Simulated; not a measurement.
**Charge state 0 of V_Rb in Rb2PtC2 (P-3m1)**

How does the lattice of Rb2PtC2 (P-3m1) respond to V_Rb at charge 0, and which states lie at the filling edge? The model is a cell of 40 host atoms with 1 Rb taken out.

Method: plane-wave PAW DFT, PBEsol; relaxation and single points of a defect supercell.

## (1) The structure

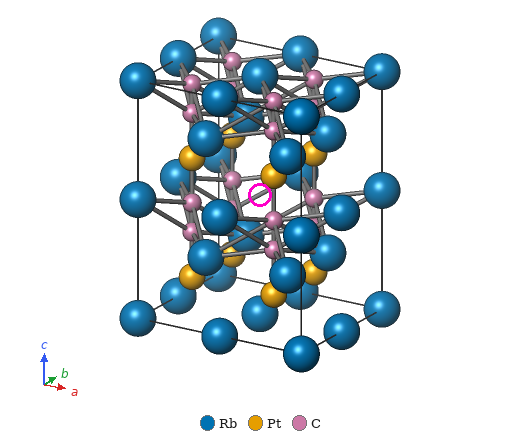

The starting structure, seen slightly off an axis (rubidium blue, platinum orange, carbon pink). A ring marks the centre wherever it is empty. Bonds to atoms that aren't drawn are left out. Some periodic images of atoms are drawn too.

The cell holds 39 atoms: 15 Rb, 8 Pt and 16 C. Cell: a = 10.682 Å, b = 10.682 Å, c = 10.394 Å, α = 90.0°, β = 90.0°, γ = 120.0°. It derives from Rb2PtC2 (space group P-3m1). Nearest the centre at fractional (0.333, 0.667, 0.363): C33 at 3.13 Å, C13 at 3.13 Å, C23 at 3.13 Å, Pt37 at 3.40 Å, Pt17 at 3.40 Å, Pt27 at 3.40 Å, C34 at 3.57 Å, C14 at 3.57 Å.

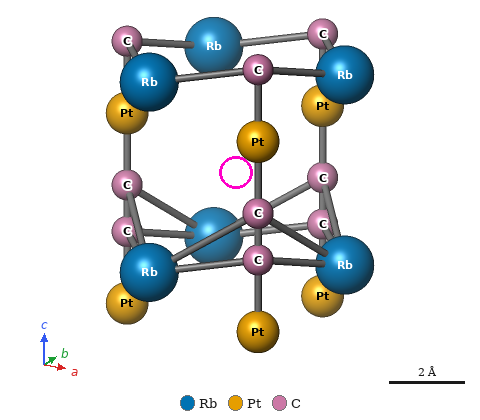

The atoms within 5 Å of the centre. A ring marks the centre wherever it is empty.

Screening for the image-charge correction: ε∞ = (3.53, 3.53, 15.04), ε0 = (6.22, 6.22, 25.74), computed on the host (DFPT, PBEsol).

The cell's shortest repeat is 10.4 Å.

The total moment is held at 1 μB.

## (2) Relaxation, PBEsol

Each atom starts 0.05 Å or so off its site in a random direction: a symmetric start keeps its symmetry, and would miss off-centre moves and Jahn–Teller distortions. Forces are taken at one point at (¼, ¼, ¼). The electron count is odd, so at least one spin is unpaired; this run locks the moment at 1 μB.

Input file q0_M1.relax/input.yaml:

```yaml
crystal:
  lattice:
    - [10.68232646, 6.0e-08, 0.0]
    - [-5.34116328, 9.25116606, 0.0]
    - [0.0, 0.0, 10.39360989]
  atoms:
    - { symbol: Rb, position: [0.16666667, 0.33333333, 0.13749822] }
    - { symbol: Rb, position: [0.33333333, 0.16666667, 0.36250178] }
    - { symbol: Pt, position: [0.0, 0.0, 0.0] }
    - { symbol: C, position: [0.0, 0.0, 0.3112807] }
    - { symbol: C, position: [0.0, 0.0, 0.1887193] }
    - { symbol: Rb, position: [0.16666667, 0.33333333, 0.63749822] }
    - { symbol: Rb, position: [0.33333333, 0.16666667, 0.86250178] }
    - { symbol: Pt, position: [0.0, 0.0, 0.5] }
    - { symbol: C, position: [0.0, 0.0, 0.8112807] }
    - { symbol: C, position: [0.0, 0.0, 0.6887193] }
    - { symbol: Rb, position: [0.16666667, 0.83333333, 0.13749822] }
    - { symbol: Pt, position: [0.0, 0.5, 0.0] }
    - { symbol: C, position: [0.0, 0.5, 0.3112807] }
    - { symbol: C, position: [0.0, 0.5, 0.1887193] }
    - { symbol: Rb, position: [0.16666667, 0.83333333, 0.63749822] }
    - { symbol: Rb, position: [0.33333333, 0.66666667, 0.86250178] }
    - { symbol: Pt, position: [0.0, 0.5, 0.5] }
    - { symbol: C, position: [0.0, 0.5, 0.8112807] }
    - { symbol: C, position: [0.0, 0.5, 0.6887193] }
    - { symbol: Rb, position: [0.66666667, 0.33333333, 0.13749822] }
    - { symbol: Rb, position: [0.83333333, 0.16666667, 0.36250178] }
    - { symbol: Pt, position: [0.5, 0.0, 0.0] }
    - { symbol: C, position: [0.5, 0.0, 0.3112807] }
    - { symbol: C, position: [0.5, 0.0, 0.1887193] }
    - { symbol: Rb, position: [0.66666667, 0.33333333, 0.63749822] }
    - { symbol: Rb, position: [0.83333333, 0.16666667, 0.86250178] }
    - { symbol: Pt, position: [0.5, 0.0, 0.5] }
    - { symbol: C, position: [0.5, 0.0, 0.8112807] }
    - { symbol: C, position: [0.5, 0.0, 0.6887193] }
    - { symbol: Rb, position: [0.66666667, 0.83333333, 0.13749822] }
    - { symbol: Rb, position: [0.83333333, 0.66666667, 0.36250178] }
    - { symbol: Pt, position: [0.5, 0.5, 0.0] }
    - { symbol: C, position: [0.5, 0.5, 0.3112807] }
    - { symbol: C, position: [0.5, 0.5, 0.1887193] }
    - { symbol: Rb, position: [0.66666667, 0.83333333, 0.63749822] }
    - { symbol: Rb, position: [0.83333333, 0.66666667, 0.86250178] }
    - { symbol: Pt, position: [0.5, 0.5, 0.5] }
    - { symbol: C, position: [0.5, 0.5, 0.8112807] }
    - { symbol: C, position: [0.5, 0.5, 0.6887193] }
  host:
    repeats: [2, 2, 2]
    atoms:
      - { symbol: Rb, position: [0.33333333, 0.66666667, 0.27499644] }
      - { symbol: Rb, position: [0.66666667, 0.33333333, 0.72500356] }
      - { symbol: Pt, position: [0.0, 0.0, 0.0] }
      - { symbol: C, position: [0.0, 0.0, 0.6225614] }
      - { symbol: C, position: [0.0, 0.0, 0.3774386] }
basis:
  ecutwfc: 420
  xc_grid: 2
hamiltonian:
  xc: pbesol
kpoints:
  mp_grid: { grid: [1, 1, 1], shift: [0.25, 0.25, 0.25] }
magnetization:
  spin_polarized: true
  initial_magnetization: 1
  spin_locking: { lock_magnetization: hard }
scf:
  occupations: { method: fixed }
  max_iter: 60
output:
  forces: true
  charged_corrections:
    epsilon: [3.53, 3.53, 15.04]
    static_epsilon: [6.22, 6.22, 25.74]
    defect_position: [0.333333, 0.666667, 0.35955]
relax:
  f_tol: 0.02
  max_steps: 80
  random_displacement: { amplitude: 0.05, seed: 1310 }
checkpoint:
  write: "../q0_M1.relax.run"
  compress: false
  write_wavefunctions: true
  write_every: 100000
```

Run with:

```
> dft run input.yaml --threads 4 --pin off --max-ram 6594MiB --backend cpu --events-out ev --progress --plain --runs-dir out
```

Numbers of over 12 decimals in the logs are rounded to 6 here.

The program printed:

```text
[... repeated set-up lines and file paths are left out, and long positions are rounded to six places ...]
Engine: dft, aarch64-unknown-linux-gnu
Pseudopotentials: kind: paw
Pseudopotential: Rb, paw, valence charge 9, recommended cutoff 420 eV (normal), Rb.paw
Pseudopotential: Pt, paw, valence charge 18, recommended cutoff 420 eV (normal), Pt.paw
Pseudopotential: C, paw, valence charge 4, recommended cutoff 420 eV (normal), C.paw
Functional definition: PBEsol
  exchange = pbesol_x
  correlation = pbesol_c
Crystal: 39 atoms, lattice volume = 1027.138 Å³
Basis set: ecut = 420 eV, 20021 PW (Γ), exchange–correlation on 144×144×144 points (8 copies of the dense FFT grid, shifted against one another)
Bands: 211, of which v1, the nominal top of the filled ones, is band 172 counted from 1 (171 counted from 0)
Symmetry: 1 space group operations
k-points: 1
Non-local potential: Rb, projectors of the file, l = 0: 3, l = 1: 2, l = 2: 2
Non-local potential: Pt, projectors of the file, l = 0: 3, l = 1: 2, l = 2: 2, l = 3: 1
Non-local potential: C, projectors of the file, l = 0: 2, l = 1: 2, l = 2: 1
PAW form: soft (Blöchl's): semilocal exchange-correlation on the pseudo side does not see the compensation charge
PAW frozen core: Rb, regenerated for the run's functional, and the local potential with it (the file was generated under x = pbe(κ = 0.804, μ = 0.219515), c = pbe(β = 0.066725))
PAW frozen core: Pt, regenerated for the run's functional, and the local potential with it (the file was generated under x = pbe(κ = 0.804, μ = 0.219515), c = pbe(β = 0.066725))
PAW frozen core: C, regenerated for the run's functional, and the local potential with it (the file was generated under x = pbe(κ = 0.804, μ = 0.219515), c = pbe(β = 0.066725))
PAW one-centre angular grid: Rb, 110 points (default); XC on 64 Gauss nodes
PAW one-centre angular grid: Pt, 590 points (default); XC on 64 Gauss nodes
PAW one-centre angular grid: C, 110 points (default); XC on 64 Gauss nodes
Initial density: superposition of atomic densities (chi_scale 0.1, normalization cell, long waves kept (reshape's long-wave potential 0.10 eV rms))
Starting moments: Σ|m| = 1 μB on 39 of 39 sites
Initial wavefunctions: pseudopotential atomic-orbital guess
Functional: x = pbesol(κ = 0.804, μ = 0.123457), c = pbesol(β = 0.046)
SCF iter   1: F=—  HF=-151317.746631 eV  |F-HF|=—  |Δ(HF+E_count)|=         —  Δρ=7.04e-2 (↑6.80e-2 ↓7.04e-2)  dr2=3.66e2  dr2_m=1.54e-1  M=1.000 μB ∫|m|=1.033 μB  β_m=0.30  ethr=3.10e-3  ⟨swp⟩=5.0  Hψ=1430  notcnv=0  defer=66
preconditioner: auto → Resta (q_TF=auto, 2.272 Å⁻¹)  ε∞=4.1  [insulator: Δε(μ)=0.032 eV  Ē_g=10.329 eV  n_scr=210 (ndim 8)  ℏωp=18.3 eV  f_vac=0.031  ε∞_Penn≈4.1]
spin=Collinear: Resta preconditioning applied to the charge; magnetization (m = ρ↑ − ρ↓) channel mixes plain (no charge-response kernel on spin).
SCF iter   2: F=—  HF=-151272.511250 eV  |F-HF|=—  |Δ(HF+E_count)|=    4.52e1  Δρ=2.02e-2 (↑1.80e-2 ↓2.02e-2)  dr2=1.38e1  dr2_m=1.24e-1  M=1.000 μB ∫|m|=1.050 μB  β_m=0.29  ethr=3.10e-3  ⟨swp⟩=4.0  Hψ=966  notcnv=0  defer=75
SCF iter   3: F=—  HF=-151270.910752 eV  |F-HF|=—  |Δ(HF+E_count)|=    1.60e0  Δρ=1.39e-2 (↑1.24e-2 ↓1.39e-2)  dr2=5.55e0  dr2_m=6.75e-2  M=1.000 μB ∫|m|=1.060 μB  β_m=0.48  ethr=3.10e-3  ⟨swp⟩=2.0  Hψ=515  notcnv=0  defer=71
SCF iter   4: F=—  HF=-151270.308286 eV  |F-HF|=—  |Δ(HF+E_count)|=   6.02e-1  Δρ=1.05e-2 (↑6.47e-3 ↓1.05e-2)  dr2=3.88e0  dr2_m=1.22e-1  M=1.000 μB ∫|m|=1.092 μB  β_m=0.53  ethr=1.62e-3  ⟨swp⟩=3.0  Hψ=614  notcnv=0  defer=72
SCF iter   5: F=—  HF=-151269.930934 eV  |F-HF|=—  |Δ(HF+E_count)|=   3.77e-1  Δρ=5.94e-3 (↑2.33e-3 ↓5.94e-3)  dr2=1.36e0  dr2_m=6.42e-2  M=1.000 μB ∫|m|=1.089 μB  β_m=0.50  ethr=1.13e-3  ⟨swp⟩=2.0  Hψ=514  notcnv=0  defer=73
SCF iter   6: F=—  HF=-151270.010419 eV  |F-HF|=—  |Δ(HF+E_count)|=   7.95e-2  Δρ=7.17e-3 (↑1.52e-3 ↓7.17e-3)  dr2=1.81e0  dr2_m=9.99e-2  M=1.000 μB ∫|m|=1.113 μB  β_m=0.40  ethr=3.95e-4  ⟨swp⟩=3.5  Hψ=504  notcnv=0  defer=75
SCF iter   7: F=—  HF=-151269.961298 eV  |F-HF|=—  |Δ(HF+E_count)|=   4.91e-2  Δρ=6.51e-3 (↑1.03e-3 ↓6.51e-3)  dr2=1.46e0  dr2_m=9.49e-2  M=1.000 μB ∫|m|=1.121 μB  β_m=0.48  ethr=3.95e-4  ⟨swp⟩=2.0  Hψ=463  notcnv=0  defer=74
SCF iter   8: F=—  HF=-151269.969762 eV  |F-HF|=—  |Δ(HF+E_count)|=   8.46e-3  Δρ=5.03e-3 (↑7.27e-4 ↓5.03e-3)  dr2=8.48e-1  dr2_m=5.95e-2  M=1.000 μB ∫|m|=1.106 μB  β_m=0.51  ethr=3.95e-4  ⟨swp⟩=3.0  Hψ=358  notcnv=0  defer=73
SCF iter   9: F=—  HF=-151269.980955 eV  |F-HF|=—  |Δ(HF+E_count)|=   1.12e-2  Δρ=3.59e-3 (↑5.18e-4 ↓3.59e-3)  dr2=4.26e-1  dr2_m=3.04e-2  M=1.000 μB ∫|m|=1.099 μB  β_m=0.52  ethr=2.47e-4  ⟨swp⟩=1.0  Hψ=406  notcnv=0  defer=75
SCF iter  10: F=—  HF=-151269.983840 eV  |F-HF|=—  |Δ(HF+E_count)|=   2.89e-3  Δρ=3.46e-3 (↑2.95e-4 ↓3.46e-3)  dr2=3.95e-1  dr2_m=2.81e-2  M=1.000 μB ∫|m|=1.095 μB  β_m=0.73  ethr=1.24e-4  ⟨swp⟩=1.5  Hψ=408  notcnv=0  defer=75
SCF iter  11: F=—  HF=-151269.980041 eV  |F-HF|=—  |Δ(HF+E_count)|=   3.80e-3  Δρ=4.60e-3 (↑3.68e-4 ↓4.60e-3)  dr2=7.03e-1  dr2_m=4.88e-2  M=1.000 μB ∫|m|=1.097 μB  β_m=0.56  ethr=1.15e-4  ⟨swp⟩=3.5  Hψ=359  notcnv=0  defer=75
SCF iter  12: F=—  HF=-151269.969999 eV  |F-HF|=—  |Δ(HF+E_count)|=   1.00e-2  Δρ=1.55e-3 (↑1.09e-4 ↓1.55e-3)  dr2=7.33e-2  dr2_m=5.62e-3  M=1.000 μB ∫|m|=1.072 μB  β_m=0.78  ethr=1.15e-4  ⟨swp⟩=1.0  Hψ=352  notcnv=0  defer=75
SCF iter  13: F=—  HF=-151269.972406 eV  |F-HF|=—  |Δ(HF+E_count)|=   2.41e-3  Δρ=1.92e-3 (↑1.78e-4 ↓1.92e-3)  dr2=1.25e-1  dr2_m=8.46e-3  M=1.000 μB ∫|m|=1.077 μB  β_m=0.57  ethr=2.14e-5  ⟨swp⟩=3.0  Hψ=390  notcnv=0  defer=75
SCF iter  14: F=—  HF=-151269.969942 eV  |F-HF|=—  |Δ(HF+E_count)|=   2.46e-3  Δρ=7.04e-4 (↑5.50e-5 ↓7.04e-4)  dr2=1.64e-2  dr2_m=1.15e-3  M=1.000 μB ∫|m|=1.071 μB  β_m=0.54  ethr=2.14e-5  ⟨swp⟩=1.0  Hψ=406  notcnv=0  defer=75
SCF iter  15: F=—  HF=-151269.969842 eV  |F-HF|=—  |Δ(HF+E_count)|=   1.00e-4  Δρ=2.88e-4 (↑3.69e-5 ↓2.88e-4)  dr2=2.76e-3  dr2_m=1.95e-4  M=1.000 μB ∫|m|=1.070 μB  β_m=0.77  ethr=4.79e-6  ⟨swp⟩=1.5  Hψ=408  notcnv=0  defer=73
SCF iter  16: F=—  HF=-151269.971231 eV  |F-HF|=—  |Δ(HF+E_count)|=   1.39e-3  Δρ=4.67e-4 (↑4.69e-5 ↓4.67e-4)  dr2=7.50e-3  dr2_m=5.00e-4  M=1.000 μB ∫|m|=1.070 μB  β_m=0.52  ethr=8.05e-7  ⟨swp⟩=2.0  Hψ=495  notcnv=0  defer=70  recentre
SCF iter  17: F=—  HF=-151269.971164 eV  |F-HF|=—  |Δ(HF+E_count)|=   6.71e-5  Δρ=1.81e-4 (↑1.40e-5 ↓1.81e-4)  dr2=1.13e-3  dr2_m=7.60e-5  M=1.000 μB ∫|m|=1.070 μB  β_m=0.38  ethr=8.05e-7  ⟨swp⟩=2.0  Hψ=362  notcnv=0  defer=70
[...]
SCF iter   3: F=—  HF=-151270.892867 eV  |F-HF|=—  |Δ(HF+E_count)|=   1.02e-8  Δρ=6.44e-6 (↑1.19e-7 ↓6.44e-6)  dr2=1.08e-6  dr2_m=9.66e-8  M=1.000 μB ∫|m|=1.064 μB  β_m=0.09  ethr=6.13e-12  ⟨swp⟩=2.0  Hψ=403  notcnv=0  defer=70
iter 4 did not close the SCF: its close was put off for a magnetic moment that had not settled (scf_convergence_deferred on its scf_iter line)
SCF iter   4: F=-151270.892867 eV  HF=-151270.892867 eV  |F-HF|=6.52e-9  |Δ(HF+E_count)|=   4.13e-9  Δρ=6.82e-7 (↑1.05e-7 ↓6.82e-7)  dr2=9.68e-9  dr2_m=1.15e-9  M=1.000 μB ∫|m|=1.064 μB  β_m=0.09  ethr=6.13e-12  ⟨swp⟩=1.0  Hψ=782  notcnv=0
SCF iter   5: F=-151270.892867 eV  HF=-151270.892867 eV  |F-HF|=8.73e-11  |Δ(HF+E_count)|=  1.75e-10  Δρ=3.23e-7 (↑9.41e-8 ↓3.23e-7)  dr2=1.72e-9  dr2_m=2.74e-10  M=1.000 μB ∫|m|=1.064 μB  ethr=2.82e-12  ⟨swp⟩=1.0  Hψ=782  notcnv=0
SCF 7 converged in 5 iterations: F = -151270.892867 eV  dr2 = 1.72e-9
relax step   7: F+E_penalty+E_count = -151270.89286659 eV  Δ(F+E_penalty+E_count) = -1.737e-8 eV  max|allowed force component| = 1.017e-2 eV/Å  Δτ_max = 0.0000 Å  (5 SCF iters, accepted)
NSCF: frozen V_eff on 1 k-points
the band table was solved once a step of the walk had ended and its energy, with any forces and stress, was formed, with the checks that follow a solve (2019 applications of the Hamiltonian). They found nothing against the state; [...]
SCF converged after 5 iterations
Magnetization: 1.0000 μB (172.0000 up, 171.0000 down)
Absolute magnetization: 1.0567 μB (∫|ρ↑−ρ↓|, with the PAW one-centre terms)
Spin contamination: 0.0006 ħ² per cell (⟨S²⟩ above its minimum at these occupations)
Per-site moments (μB) at R_I (Å): [(0.000159762, 1.252957), (-7.875045662659593e-5, 1.276737), (0.037762, 0.805091), [... 36 left out ...]
Free energy (F): -151270.892867 eV
Harris-Foulkes:  -151270.892867 eV  (|F-HF|=8.73e-11)
Internal energy: -151270.892867 eV  (E = F + TS)
E sigma→0 (E₀):  -151270.892867 eV
Fermi energy:    5.371515 (↑ 5.336154, ↓ 5.371515) eV
--- Per-component energies (eV) ---
  E_band       = -4472.118885
  E_kinetic    = 9400.906537
  E_local      = -36986.600103  (includes V_loc(G=0)·N_el)
  E_nonlocal   = 4685.886766
  E_hartree    = 13419.519146
  E_xc         = -4773.288578
  E_vxc        = -5395.977045  (∫ρ·V_xc dr)
  E_paw        = -114594.577375  (= ΣΔE_a)
  E_vpaw       = -3015.375380  (= ΣTr[D̂ρ^β])
  E_aug_tail   = 0.001730  (compensation charges beyond the density's cutoff)
  E_ewald      = -22427.229508
  E_core_change = 4.488519  (= ΣΔE_core)
  E_smearing   = -0.000000  (= −TS)
  E_closure    = 0.000000  (closes the sum)
  Σ components = -151270.892867   (vs F -151270.892867, Δ=0.00e0)
--- Forces (eV/Å), atoms counted from 1 ---
  atom   1  Rb    -0.00156631    -0.00210650     0.00155025
  atom   2  Rb    -0.00041123    -0.00047613     0.00068309
  atom   3  Pt    -0.00408265     0.00235307     0.00898570
  atom   4  C     -0.00148979     0.00080736     0.00342479
  atom   5  C     -0.00026444    -0.00105252    -0.00037401
  atom   6  Rb    -0.00019374    -0.00162849    -0.00180989
  atom   7  Rb    -0.00168168     0.00031557    -0.00289942
  atom   8  Pt    -0.00641887    -0.00011545     0.01016579
  atom   9  C      0.00004120    -0.00081071    -0.00506378
  atom  10  C      0.00179857     0.00084669    -0.00645453
  atom  11  Rb    -0.00046605    -0.00103353     0.00098192
  atom  12  Pt     0.00049779    -0.00150410    -0.00438669
  atom  13  C      0.00113537     0.00115884     0.00450182
  atom  14  C     -0.00036531     0.00017888     0.00014909
  atom  15  Rb    -0.00052379     0.00055283    -0.00056073
  atom  16  Rb    -0.00077987     0.00195409     0.00190834
  atom  17  Pt    -0.00266039    -0.00294239    -0.00336361
  atom  18  C      0.00027143     0.00024385     0.00295641
  atom  19  C     -0.00001994     0.00065450    -0.00305970
  atom  20  Rb    -0.00120265     0.00120415     0.00311284
  atom  21  Rb     0.00390515    -0.00231267     0.00006313
  atom  22  Pt     0.00311903    -0.00429278    -0.00407050
  atom  23  C     -0.00032385    -0.00236506     0.00429372
  atom  24  C     -0.00026393     0.00077293    -0.00019303
  atom  25  Rb     0.00053921    -0.00010290    -0.00039305
  atom  26  Rb     0.00189167     0.00007833    -0.00299805
  atom  27  Pt     0.00150239     0.00136992    -0.00396939
  atom  28  C      0.00042630     0.00110147     0.00192352
  atom  29  C      0.00083645    -0.00038444    -0.00227736
  atom  30  Rb     0.00086793     0.00084698     0.00192017
  atom  31  Rb     0.00005237     0.00093106    -0.00017854
  atom  32  Pt     0.00293300     0.00174417    -0.00341676
  atom  33  C     -0.00147314     0.00067399     0.00485694
  atom  34  C     -0.00065327    -0.00017930     0.00051011
  atom  35  Rb     0.00197213     0.00010024    -0.00103632
  atom  36  Rb    -0.00068557     0.00083548    -0.00297674
  atom  37  Pt     0.00295875     0.00098778    -0.00450368
  atom  38  C     -0.00030579     0.00102891     0.00300832
  atom  39  C      0.00108119     0.00057150    -0.00101078
  max |Σ_I F_I| component: 5.62e-6 eV/Å
--- Band table (eV) ---
  k-point 0 ↑: bands = ["-91.5917", "-91.5819", "-91.5668", "-91.5653", [... 203 left out ...] "11.1075", "11.1300", "11.1664", "11.1786"]
  k-point 0 ↓: bands = ["-91.5545", "-91.5461", "-91.5405", "-91.5307", [... 203 left out ...] "11.1227", "11.1426", "11.1789", "11.1916"]
--- Relaxed structure (7 steps of the walk, 7 accepted, 0 SCFs on fresh bases) ---
  F+E_penalty+E_count = -151270.89286659 eV   max|allowed force component| = 1.017e-2 eV/Å
  atoms:
    - { symbol: Rb, position: [0.177508, 0.355138, 0.163557] }
    - { symbol: Rb, position: [0.332818, 0.166407, 0.359877] }
    - { symbol: Pt, position: [-0.000128, -0.000721, 0.017200] }
    - { symbol: C, position: [0.000158, -0.000447, 0.328151] }
    - { symbol: C, position: [0.000147, -0.000293, 0.204982] }
    - { symbol: Rb, position: [0.171821, 0.344368, 0.623156] }
    - { symbol: Rb, position: [0.325825, 0.162534, 0.864083] }
    - { symbol: Pt, position: [5.897044573758062e-5, -0.000778, 0.516379] }
    - { symbol: C, position: [-0.000135, -0.000615, 0.828384] }
    - { symbol: C, position: [-6.797916725348983e-5, -0.000510, 0.705216] }
    - { symbol: Rb, position: [0.177654, 0.821977, 0.164762] }
    - { symbol: Pt, position: [-0.003808, 0.497891, -0.007236] }
    - { symbol: C, position: [-0.008428, 0.495502, 0.304074] }
    - { symbol: C, position: [-0.009110, 0.495237, 0.181111] }
    - { symbol: Rb, position: [0.172326, 0.827582, 0.623288] }
    - { symbol: Rb, position: [0.332959, 0.666029, 0.865655] }
    - { symbol: Pt, position: [-0.006482, 0.496610, 0.492233] }
    - { symbol: C, position: [-0.001139, 0.499197, 0.804077] }
    - { symbol: C, position: [-0.002749, 0.498457, 0.680961] }
    - { symbol: Rb, position: [0.666388, 0.333425, 0.133945] }
    - { symbol: Rb, position: [0.833643, 0.166125, 0.359943] }
    - { symbol: Pt, position: [0.501656, 0.003484, -0.007288] }
    - { symbol: C, position: [0.504112, 0.008089, 0.304022] }
    - { symbol: C, position: [0.504249, 0.008620, 0.181031] }
    - { symbol: Rb, position: [0.666702, 0.333490, 0.639842] }
    - { symbol: Rb, position: [0.836885, 0.162536, 0.864434] }
    - { symbol: Pt, position: [0.503461, 0.006566, 0.492176] }
    - { symbol: C, position: [0.500385, 0.000728, 0.804029] }
    - { symbol: C, position: [0.501379, 0.002618, 0.680904] }
    - { symbol: Rb, position: [0.645688, 0.823061, 0.162939] }
    - { symbol: Rb, position: [0.832778, 0.666324, 0.359801] }
    - { symbol: Pt, position: [0.501144, 0.498205, -0.005693] }
    - { symbol: C, position: [0.503696, 0.496154, 0.305634] }
    - { symbol: C, position: [0.504114, 0.496002, 0.182656] }
    - { symbol: Rb, position: [0.655358, 0.827845, 0.623024] }
    - { symbol: Rb, position: [0.836355, 0.673073, 0.864118] }
    - { symbol: Pt, position: [0.502579, 0.496536, 0.493832] }
    - { symbol: C, position: [0.499804, 0.499119, 0.805614] }
    - { symbol: C, position: [0.500636, 0.498263, 0.682480] }
```

Run time: 3.9 min. Hardware: 4 threads of Arm Neoverse V2, shared host; peak memory 2.4 GiB.

[end of part 1 of 2]

[Logs are printed without paths, hosts, clocks, repeated set-up lines and the standing remarks that a program may print on its own settings, such as how far it seeks lower states.]

[Hosts, paths, dates, database ids (printed as entryN), source tags and the programs' standing remarks are cut or masked in the printed files.]

[A defect's name tells the site on which it was built; relaxed atoms can leave that site.]

[For some hosts the program warned that the k-mesh of the response run may be too coarse for force constants and the static dielectric constant; such warnings are not shown here.]
